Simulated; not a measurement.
# Vibrational spectrum of crystalline MnSe

MnSe, cubic, space group Fm3̄m (No. 225), a = 5.223 Å. The plot shows phonons computed with PBEsol from force constants that density-functional perturbation theory gave on 4 × 4 × 4 wavevectors (a plane-wave cutoff of 420 eV and 12 × 12 × 12 k-points), at the computed lattice constants. The density of states is smoothed a little.

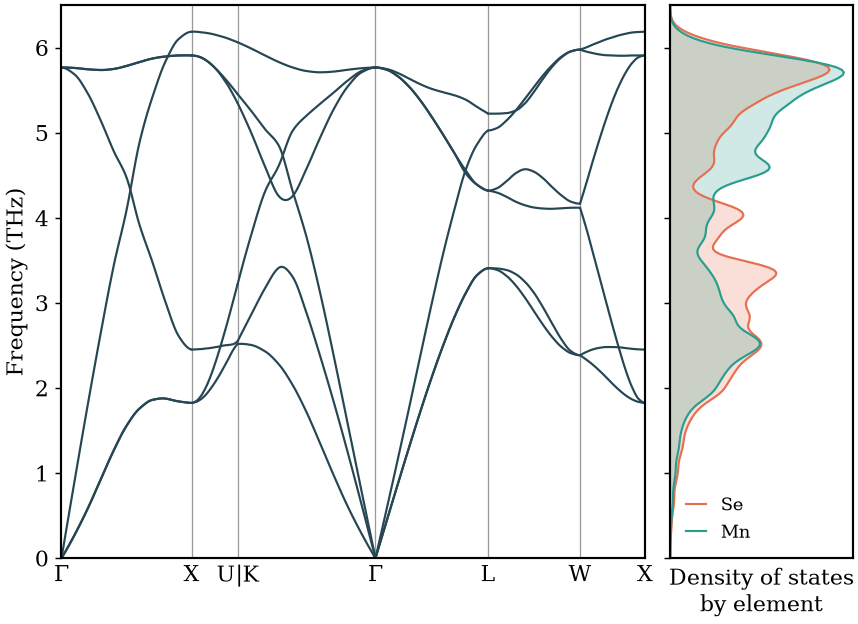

## Questions

1. How many atoms does the primitive cell hold, judging by the number of branches?
2. What is the highest frequency on the path, in THz and in cm⁻¹?
3. Which of the acoustic branches coincide along a line from Γ?

## Answers

1. Two: there are 6 branches, three for each atom.
2. 6.19 THz, which is 206 cm⁻¹.
3. Along Γ–X, for example, the two lowest branches coincide: they are the transverse acoustic pair, which reaches 1.83 THz at X.

The run is spin-polarised and ferromagnetic; other magnetic orders weren't compared here.

Cost of the run (DFPT phonons and electron-phonon coupling, PBEsol, spin-polarised, MnSe, 2 atoms, k-mesh 12×12×12, cutoff 420 eV, q-mesh 4×4×4, dense mesh 20×20×20): 9.4 min of wall time on 4 threads of Intel Xeon 6975P-C (Granite Rapids), shared host.
